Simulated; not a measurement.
# Energy cuts through the bands of monolayer 1T-HfTe₂

A single sheet of 1T-HfTe₂, cut from the crystal (space group P3̄m1), with relaxed atoms (a = 3.782 Å in the plane). On the left, the states along lines of the zone; on the right, cuts at fixed wave vector, each scaled to its own maximum. Computed with LDA (a plane-wave cutoff of 420 eV and 12 × 12 × 1 k-points). Zero is the Fermi level.

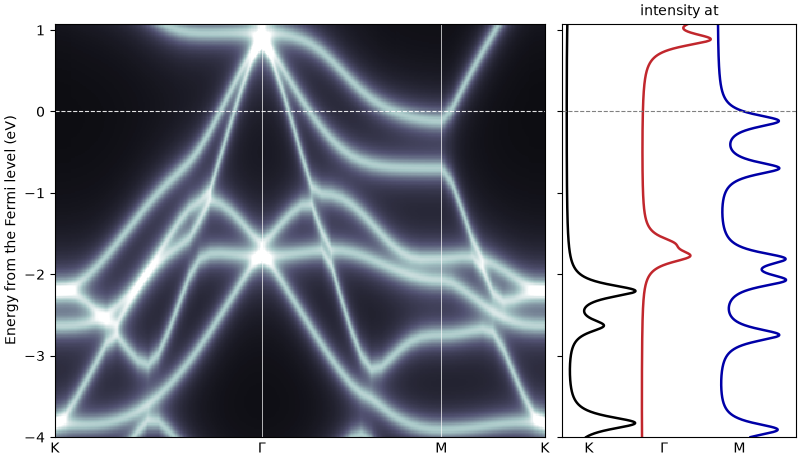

Bands cross the Fermi level on this path, so the sheet is a metal in this calculation. The curve at M has its uppermost filled peaks at −0.12, −0.70, −1.81 and −2.07 eV.

For this picture levels are drawn 200 meV wide (full width at half height), and joined by number between the computed points, so a crossing can look like a narrow gap; bright means much weight. The map holds no matrix elements and no lifetime beyond the drawn width, so a measured spectrum would differ in brightness. Photoemission itself sees only the part below zero. Counted by oxidation states this would be a semiconductor: LDA makes gaps too small and may have closed this one, or nearly so. Spin–orbit coupling is left out; with Hf and Te it would split and shift some states.

The run (SCF, states at listed k-points, fields at the nuclei and DOS, LDA, HfTe2, 3 atoms, k-mesh 12×12×1, cutoff 420 eV) took 12 s on 2 threads of Arm Neoverse V2, shared host.
